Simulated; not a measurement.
# InH3 (triplet): one geometry, many settings at scale of all distances = 1.296

Aim: run InH3 (triplet) at one geometry under a spread of methods and options, and see what each costs and gives.

Program: an electronic-structure code, Gaussian basis. Level of theory: the settings change from run to run. These are calculated values, not measurements.

12 further runs of the same task are left out: 4 for a known fault of the program, 6 that didn't finish, 2 set aside as unsound or not needed.

### Step 1. The system

The geometry derives from a PBE0/def2-TZVP stationary point (not a proven minimum). All distances are scaled together. No spin-orbit coupling is included. Elements past krypton take def2 core potentials.

4 atoms, charge 0, spin multiplicity 3.

Atoms are counted from 1 here; the program's logs count them from 0.

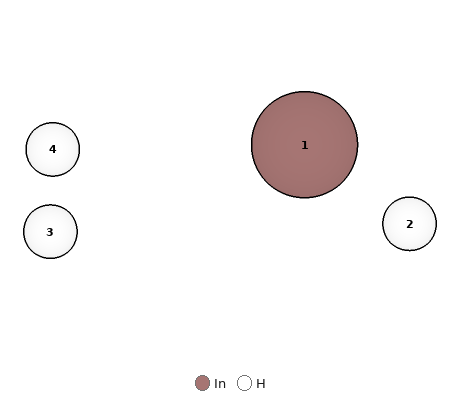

The geometry (indium brown, hydrogen white); atoms are numbered from 1 in the order of the file.

### Step 2. HF/def2-SVP

in.yaml

```yaml
crystal:
  periodic: [false, false, false]
  atoms:
    - {symbol: In, position_ang: [0.000000, 0.022076, -0.049841]}
    - {symbol: H, position_ang: [0.000000, -2.237306, -0.358515]}
    - {symbol: H, position_ang: [0.498370, -0.138724, 3.018055]}
    - {symbol: H, position_ang: [-0.498370, -0.138724, 3.018055]}
basis:
  gaussian: {orbitals: def2-SVP}
magnetization: {spin_polarized: true, initial_magnetization: 2}
hamiltonian: {xc: hf}
scf: {lower_state_search: off}
output: {orbitals: {seedname: orbitals}}
```

Launch:

```sh
dft run in.yaml --threads 1 --pin off --events-out ev --progress --plain --max-ram 2393MiB
```

Output:

```text
Functional definition: HF
  name "HF"
  cite "Fock, Z. Phys. 61, 126 (1930) doi:10.1007/BF01340294"
  parent pbe
  exchange = exact_x
  correlation = 0
these checks for a lower state are left out or cut short: stability, starts, cluster_reference, orbital_swaps, neighbouring_geometries, increment
494 factors; integrals over basis functions are off by at most 9.9e-4 eV
mean field evaluation 1: about -5191.0831 eV, gradient 5.8e0 eV
mean field evaluation 2: about -5191.1048 eV, gradient 5.8e0 eV
mean field evaluation 4: about -5192.1159 eV, gradient 1.3e0 eV
mean field evaluation 8: about -5192.1635 eV, gradient 1.0e-3 eV
mean field -5192.16352827 eV, -190.8084902892 hartree, gradient 2.7e-6 eV, S^2 2.073998; 0 other end points of the search recorded, 0 dependent functions left out
reference -5192.16352827 eV, -190.8084902892 hartree; 13, 11 occupied and 28, 30 virtual orbitals, 494 factors
Total energy: -5192.16352827 eV, -190.8084902892 hartree
Checks for a lower state left out: stability, starts, cluster_reference, orbital_swaps, neighbouring_geometries, increment
```

Run time: 0.27 s. Hardware: 1 thread of Arm Neoverse V2, shared host.

From the report: ⟨S²⟩ of the determinant 2.074 (pure triplet: 2.00).

### Step 3. CCSD(T)/def2-SVP

Changes to in.yaml since step 2:

```diff
@@ -9,5 +9,4 @@
   gaussian: {orbitals: def2-SVP}
-magnetization: {spin_polarized: true, initial_magnetization: 2}
-hamiltonian: {xc: hf}
-scf: {lower_state_search: off}
-output: {orbitals: {seedname: orbitals}}
+magnetization: {spin_polarized: false, initial_magnetization: 2}
+hamiltonian: {xc: {name: PBE0}}
+correlation: {method: ccsd_t, electrons: outside_noble_gas}
```

The command is unchanged.

Output:

```text
Functional definition: PBE0
  name "PBE0"
  cite "Adamo & Barone, J. Chem. Phys. 110, 6158 (1999) doi:10.1063/1.478522"
  cite "Perdew, Burke & Ernzerhof, Phys. Rev. Lett. 77, 3865 (1996) doi:10.1103/PhysRevLett.77.3865"
  parent pbe
  parameter a = 0.25
  parameter kappa = 0.804
  parameter beta = 0.06672455060314922
  exchange = (1 - a)*pbe_x(kappa = kappa, mu = beta*pi^2/3) + a*exact_x
  correlation = pbe_c(beta = beta)
494 factors; integrals over basis functions are off by at most 9.9e-4 eV
mean field evaluation 1: about -5217.6527 eV, gradient 5.8e0 eV
mean field evaluation 2: about -5217.6811 eV, gradient 5.7e0 eV
mean field evaluation 4: about -5218.0625 eV, gradient 9.3e-1 eV
mean field evaluation 8: about -5218.0851 eV, gradient 2.7e-1 eV
mean field evaluation 16: about -5218.0873 eV, gradient 5.7e-4 eV
mean field evaluation 32: about -5218.0866 eV, gradient 1.3e-1 eV
mean field -5218.08727522 eV, -191.7611704176 hartree, gradient 7.6e-6 eV, S^2 2.000000; 3 other end points of the search recorded, 0 dependent functions left out
mean field evaluation 64: about -5191.2128 eV, gradient 3.9e0 eV
9 core orbitals not correlated: weight in the atoms' cores, before any rotation towards them, 0.999 or more for the frozen orbitals, at most 0.001 for the correlated occupied ones
reference -5191.65945418 eV, -190.7899659079 hartree; 4, 2 occupied and 28, 30 virtual orbitals, 494 factors
second order -1.75437942 eV of doubles, -0.21693640 eV of singles
cycle   1  -2.40963220 eV  change   -4.4e-1 eV  update   6.8e-2
cycle   2  -2.62656950 eV  change   -2.2e-1 eV  update   3.0e-2
cycle   3  -2.64878972 eV  change   -2.2e-2 eV  update   1.3e-2
cycle   4  -2.66199876 eV  change   -1.3e-2 eV  update   8.3e-3
cycle   5  -2.66330135 eV  change   -1.3e-3 eV  update   4.2e-3
cycle   6  -2.66287029 eV  change    4.3e-4 eV  update   1.2e-3
cycle   7  -2.66342048 eV  change   -5.5e-4 eV  update   4.6e-4
cycle   8  -2.66348381 eV  change   -6.3e-5 eV  update   1.9e-4
cycle   9  -2.66335865 eV  change    1.3e-4 eV  update   4.9e-5
cycle  10  -2.66338841 eV  change   -3.0e-5 eV  update   2.0e-5
cycle  11  -2.66338614 eV  change    2.3e-6 eV  update   9.9e-6
cycle  12  -2.66338971 eV  change   -3.6e-6 eV  update   4.6e-6
perturbative correction -0.02974067 eV, -0.0010929496 hartree
Total energy: -5194.35258456 eV, -190.8889366241 hartree
```

It took 2.6 s on 1 thread of Arm Neoverse V2, shared host.

From the report: correlation -2.6931 eV; T1 0.043; largest double amplitude 0.11. The orbitals are Kohn-Sham ones, so correlation energy and T1 don't compare with those on Hartree-Fock orbitals.

### Step 4. CCSD/def2-SVP

Changes to in.yaml since step 3:

```diff
@@ -8,5 +8,8 @@
 basis:
-  gaussian: {orbitals: def2-SVP}
+  gaussian: {orbitals: def2-SVP, point_charges: [{charge: 1.00, position_ang: [3.101, -0.670, -0.896]}]}
 magnetization: {spin_polarized: false, initial_magnetization: 2}
 hamiltonian: {xc: {name: PBE0}}
-correlation: {method: ccsd_t, electrons: outside_noble_gas}
+correlation: {method: ccsd, electrons: all}
+accuracy: high
+scf: {lower_state_search: off}
+output: {forces: true}
```

The command is unchanged.

Output:

```text
Functional definition: PBE0
  name "PBE0"
  cite "Adamo & Barone, J. Chem. Phys. 110, 6158 (1999) doi:10.1063/1.478522"
  cite "Perdew, Burke & Ernzerhof, Phys. Rev. Lett. 77, 3865 (1996) doi:10.1103/PhysRevLett.77.3865"
  parent pbe
  parameter a = 0.25
  parameter kappa = 0.804
  parameter beta = 0.06672455060314922
  exchange = (1 - a)*pbe_x(kappa = kappa, mu = beta*pi^2/3) + a*exact_x
  correlation = pbe_c(beta = beta)
these checks for a lower state are left out or cut short: starts, cluster_reference, orbital_swaps, neighbouring_geometries, increment
934 factors; integrals over basis functions are off by at most 2.9e-9 eV
mean field evaluation 1: about -5218.8161 eV, gradient 5.6e0 eV
mean field evaluation 2: about -5218.8490 eV, gradient 5.5e0 eV
mean field evaluation 4: about -5219.1166 eV, gradient 8.4e-1 eV
mean field evaluation 8: about -5219.1402 eV, gradient 2.1e-1 eV
mean field evaluation 16: about -5219.1411 eV, gradient 6.2e-4 eV
mean field -5219.14113720 eV, -191.7998991310 hartree, gradient 3.4e-8 eV, S^2 2.000000; 0 other end points of the search recorded, 0 dependent functions left out
reference -5192.78552639 eV, -190.8313482985 hartree; 13, 11 occupied and 28, 30 virtual orbitals, 934 factors
second order -2.89971212 eV of doubles, -0.28351692 eV of singles
cycle   1  -3.50401990 eV  change   -3.2e-1 eV  update   7.3e-2
cycle   2  -3.72168765 eV  change   -2.2e-1 eV  update   2.9e-2
cycle   3  -3.76370010 eV  change   -4.2e-2 eV  update   1.5e-2
cycle   4  -3.77574732 eV  change   -1.2e-2 eV  update   8.7e-3
cycle   5  -3.77901513 eV  change   -3.3e-3 eV  update   4.5e-3
cycle   6  -3.77833672 eV  change    6.8e-4 eV  update   9.6e-4
cycle   7  -3.77853744 eV  change   -2.0e-4 eV  update   3.6e-4
cycle   8  -3.77874935 eV  change   -2.1e-4 eV  update   1.5e-4
cycle   9  -3.77865383 eV  change    9.6e-5 eV  update   5.5e-5
cycle  10  -3.77866049 eV  change   -6.7e-6 eV  update   2.8e-5
cycle  11  -3.77866553 eV  change   -5.0e-6 eV  update   1.7e-5
cycle  12  -3.77867006 eV  change   -4.5e-6 eV  update   1.1e-5
cycle  13  -3.77866706 eV  change    3.0e-6 eV  update   6.1e-6
cycle  14  -3.77866213 eV  change    4.9e-6 eV  update   2.8e-6
cycle  15  -3.77866236 eV  change   -2.3e-7 eV  update   1.3e-6
cycle  16  -3.77866308 eV  change   -7.2e-7 eV  update   6.2e-7
cycle  17  -3.77866325 eV  change   -1.8e-7 eV  update   3.1e-7
cycle  18  -3.77866307 eV  change    1.8e-7 eV  update   1.7e-7
cycle  19  -3.77866296 eV  change    1.1e-7 eV  update   8.6e-8
cycle  20  -3.77866291 eV  change    4.9e-8 eV  update   4.1e-8
cycle  21  -3.77866294 eV  change   -2.3e-8 eV  update   2.6e-8
cycle  22  -3.77866278 eV  change    1.6e-7 eV  update   8.2e-8
cycle  23  -3.77866273 eV  change    4.8e-8 eV  update   2.9e-8
cycle  24  -3.77866272 eV  change    1.3e-8 eV  update   8.8e-9
cycle  25  -3.77866272 eV  change   -1.5e-9 eV  update   3.9e-9
cycle  26  -3.77866272 eV  change   3.0e-10 eV  update   2.1e-9
the calculation of the forces begins
mean field evaluation 32: about -5219.1411 eV, gradient 3.4e-8 eV
Total energy: -5196.56418912 eV, -190.9702115923 hartree
Atom 0 at     0.000000     0.022076    -0.049841 Å, force     0.810560    -0.848210    -0.323528 eV/Å
Atom 1 at     0.000000    -2.237306    -0.358515 Å, force    -0.036678     0.646841     0.103458 eV/Å
Atom 2 at     0.498370    -0.138724     3.018055 Å, force    -4.133986    -0.021360    -0.020649 eV/Å
Atom 3 at    -0.498370    -0.138724     3.018055 Å, force     4.157516     0.013636    -0.006131 eV/Å
Dipole moment:    -0.594025     0.104904     0.258811 e Å
Checks for a lower state left out: starts, cluster_reference, orbital_swaps, neighbouring_geometries, increment
```

Wall time 22 s (1 thread of Arm Neoverse V2, shared host); peak memory 0.26 GiB.

From the report: correlation -3.7787 eV; T1 0.021; largest double amplitude 0.11. The orbitals are Kohn-Sham ones, so correlation energy and T1 don't compare with those on Hartree-Fock orbitals.

### Step 5. CCSDT(Q)/B on ROHF/def2-SVP

in.yaml

```yaml
crystal:
  periodic: [false, false, false]
  atoms:
    - {symbol: In, position_ang: [0.000000, 0.022076, -0.049841]}
    - {symbol: H, position_ang: [0.000000, -2.237306, -0.358515]}
    - {symbol: H, position_ang: [0.498370, -0.138724, 3.018055]}
    - {symbol: H, position_ang: [-0.498370, -0.138724, 3.018055]}
basis:
  gaussian: {orbitals: def2-SVP, point_charges: [{charge: -0.50, position_ang: [4.679, 0.955, -0.304]}]}
magnetization: {spin_polarized: false, initial_magnetization: 2}
correlation: {method: ccsdt_q_b, electrons: outside_noble_gas, diis_vectors: 2}
accuracy: high
scf: {lower_state_search: off}
```

The command is unchanged.

Output:

```text
Functional definition: HF
  name "HF"
  cite "Fock, Z. Phys. 61, 126 (1930) doi:10.1007/BF01340294"
  parent pbe
  exchange = exact_x
  correlation = 0
these checks for a lower state are left out or cut short: stability, starts, cluster_reference, orbital_swaps, neighbouring_geometries, increment
934 factors; integrals over basis functions are off by at most 2.9e-9 eV
mean field evaluation 1: about -5191.0436 eV, gradient 5.5e0 eV
mean field evaluation 2: about -5191.0471 eV, gradient 5.5e0 eV
mean field evaluation 4: about -5191.7460 eV, gradient 1.1e0 eV
mean field evaluation 8: about -5191.8406 eV, gradient 1.1e-1 eV
mean field evaluation 16: about -5191.8393 eV, gradient 2.1e-8 eV
mean field -5191.83925440 eV, -190.7965734442 hartree, gradient 4.2e-8 eV, S^2 2.000000; 0 other end points of the search recorded, 0 dependent functions left out
9 core orbitals not correlated: weight in the atoms' cores, before any rotation towards them, 0.999 or more for the frozen orbitals, at most 0.001 for the correlated occupied ones
reference -5191.83925440 eV, -190.7965734442 hartree; 4, 2 occupied and 28, 30 virtual orbitals, 934 factors
second order -1.65628866 eV of doubles, -0.09391711 eV of singles
cycle   1  -2.20001578 eV  change   -4.5e-1 eV  update   7.6e-2
cycle   2  -2.48778105 eV  change   -2.9e-1 eV  update   4.1e-2
cycle   3  -2.53225286 eV  change   -4.4e-2 eV  update   2.2e-2
cycle   4  -2.56268089 eV  change   -3.0e-2 eV  update   1.3e-2
cycle   5  -2.56967760 eV  change   -7.0e-3 eV  update   5.5e-3
cycle   6  -2.57108079 eV  change   -1.4e-3 eV  update   2.0e-3
cycle   7  -2.57119421 eV  change   -1.1e-4 eV  update   1.1e-3
cycle   8  -2.57115523 eV  change    3.9e-5 eV  update   6.2e-4
cycle   9  -2.57103909 eV  change    1.2e-4 eV  update   4.2e-4
cycle  10  -2.57096863 eV  change    7.0e-5 eV  update   2.7e-4
cycle  11  -2.57090170 eV  change    6.7e-5 eV  update   1.8e-4
cycle  12  -2.57082110 eV  change    8.1e-5 eV  update   1.4e-4
cycle  13  -2.57068738 eV  change    1.3e-4 eV  update   1.2e-4
cycle  14  -2.57057601 eV  change    1.1e-4 eV  update   9.2e-5
cycle  15  -2.57049017 eV  change    8.6e-5 eV  update   7.3e-5
cycle  16  -2.57043756 eV  change    5.3e-5 eV  update   5.9e-5
cycle  17  -2.57041740 eV  change    2.0e-5 eV  update   5.1e-5
cycle  18  -2.57041058 eV  change    6.8e-6 eV  update   4.6e-5
cycle  19  -2.57041852 eV  change   -7.9e-6 eV  update   3.9e-5
cycle  20  -2.57043568 eV  change   -1.7e-5 eV  update   3.0e-5
cycle  21  -2.57045586 eV  change   -2.0e-5 eV  update   2.2e-5
cycle  22  -2.57047282 eV  change   -1.7e-5 eV  update   1.6e-5
cycle  23  -2.57048442 eV  change   -1.2e-5 eV  update   1.2e-5
cycle  24  -2.57049280 eV  change   -8.4e-6 eV  update   9.0e-6
cycle  25  -2.57049811 eV  change   -5.3e-6 eV  update   7.2e-6
cycle  26  -2.57050084 eV  change   -2.7e-6 eV  update   6.3e-6
cycle  27  -2.57050329 eV  change   -2.5e-6 eV  update   5.8e-6
cycle  28  -2.57050528 eV  change   -2.0e-6 eV  update   5.4e-6
cycle  29  -2.57050638 eV  change   -1.1e-6 eV  update   5.0e-6
cycle  30  -2.57050595 eV  change    4.3e-7 eV  update   4.6e-6
cycle  31  -2.57050371 eV  change    2.2e-6 eV  update   4.4e-6
cycle  32  -2.57049991 eV  change    3.8e-6 eV  update   3.7e-6
cycle  33  -2.57049976 eV  change    1.4e-7 eV  update   2.5e-6
cycle  34  -2.57050073 eV  change   -9.6e-7 eV  update   2.2e-6
cycle  35  -2.57050111 eV  change   -3.9e-7 eV  update   1.1e-6
cycle  36  -2.57050156 eV  change   -4.5e-7 eV  update   6.7e-7
cycle  37  -2.57050234 eV  change   -7.7e-7 eV  update   5.2e-7
cycle  38  -2.57050284 eV  change   -5.0e-7 eV  update   4.0e-7
cycle  39  -2.57050294 eV  change   -1.1e-7 eV  update   3.4e-7
cycle  40  -2.57050328 eV  change   -3.4e-7 eV  update   3.1e-7
cycle  41  -2.57050358 eV  change   -3.0e-7 eV  update   2.7e-7
cycle  42  -2.57050363 eV  change   -4.5e-8 eV  update   2.2e-7
cycle  43  -2.57050368 eV  change   -5.6e-8 eV  update   2.0e-7
cycle  44  -2.57050368 eV  change   2.1e-10 eV  update   1.3e-7
cycle  45  -2.57050363 eV  change    4.9e-8 eV  update   8.6e-8
cycle  46  -2.57050354 eV  change    9.3e-8 eV  update   6.8e-8
cycle  47  -2.57050348 eV  change    6.4e-8 eV  update   5.0e-8
cycle  48  -2.57050345 eV  change    2.9e-8 eV  update   4.1e-8
cycle  49  -2.57050339 eV  change    5.2e-8 eV  update   3.6e-8
cycle  50  -2.57050336 eV  change    3.7e-8 eV  update   3.1e-8
cycle  51  -2.57050335 eV  change    6.0e-9 eV  update   2.7e-8
cycle  52  -2.57050333 eV  change    2.1e-8 eV  update   2.6e-8
cycle  53  -2.57050332 eV  change    1.4e-8 eV  update   1.9e-8
cycle  54  -2.57050332 eV  change   -1.5e-9 eV  update   1.4e-8
cycle  55  -2.57050333 eV  change   -8.2e-9 eV  update   1.1e-8
cycle  56  -2.57050333 eV  change   -8.8e-9 eV  update   8.1e-9
cycle  57  -2.57050334 eV  change   -5.0e-9 eV  update   5.9e-9
cycle  58  -2.57050335 eV  change   -6.9e-9 eV  update   4.9e-9
cycle  59  -2.57050335 eV  change   -5.4e-9 eV  update   4.1e-9
cycle  60  -2.57050335 eV  change   -1.3e-9 eV  update   3.5e-9
cycle  61  -2.57050336 eV  change   -3.7e-9 eV  update   3.3e-9
cycle  62  -2.57050336 eV  change   -3.3e-9 eV  update   2.7e-9
cycle  63  -2.57050336 eV  change  -4.7e-10 eV  update   2.1e-9
cycle  64  -2.57050336 eV  change   5.6e-11 eV  update   1.9e-9
cycle  65  -2.57050336 eV  change   6.1e-10 eV  update   1.4e-9
cycle  66  -2.57050336 eV  change   6.5e-10 eV  update  9.5e-10
cycle  67  -2.57050336 eV  change   8.9e-10 eV  update  7.4e-10
cycle  68  -2.57050336 eV  change   8.5e-10 eV  update  5.8e-10
cycle  69  -2.57050336 eV  change   3.2e-10 eV  update  4.7e-10
cycle  70  -2.57050336 eV  change   5.2e-10 eV  update  4.2e-10
cycle  71  -2.57050336 eV  change   5.3e-10 eV  update  3.6e-10
perturbative correction -0.00056179 eV, -0.0000206453 hartree
Total energy: -5194.41031954 eV, -190.8910583455 hartree
Checks for a lower state left out: stability, starts, cluster_reference, orbital_swaps, neighbouring_geometries, increment
```

Wall time 20 s (1 thread of Arm Neoverse V2, shared host).

From the report: correlation -2.5711 eV; T1 0.064; largest double amplitude 0.12.

### Step 6. The runs in one table

Where basis and cores are those of an earlier FCI/def2-SVP run (-5194.4730 eV), and the state is the same kind, the miss against it is given.

```csv
level,correlated,functions,energy (eV),from FCI (meV),time
HF/def2-SVP,,41,-5192.1635,2309.5,0.27 s
CCSD(T)/def2-SVP (on PBE0 orbitals),outside noble gas,41,-5194.3526,120.4,2.6 s
"CCSD/def2-SVP (beside a point charge, on PBE0 orbitals)",all,41,-5196.5642,,22 s
CCSDT(Q)/B on ROHF/def2-SVP (beside a point charge),outside noble gas,41,-5194.4103,,20 s
```

### Step 7. What came out

| quantity | value |
| --- | --- |
| runs | 4 |
| quickest | HF/def2-SVP, 0.27 s |
| slowest | CCSD/def2-SVP (beside a point charge, on PBE0 orbitals), 22 s |

What this shows: Total energies in different bases, with other cores or another treatment of relativity can't be set against each other. CCSD/def2-SVP (beside a point charge, on PBE0 orbitals) took 80 times as long as HF/def2-SVP; the jobs differ in more than the method. Hartree-Fock, CASSCF and CASCI lack dynamic correlation by design. Cores frozen from Kohn-Sham orbitals shift the total energy.
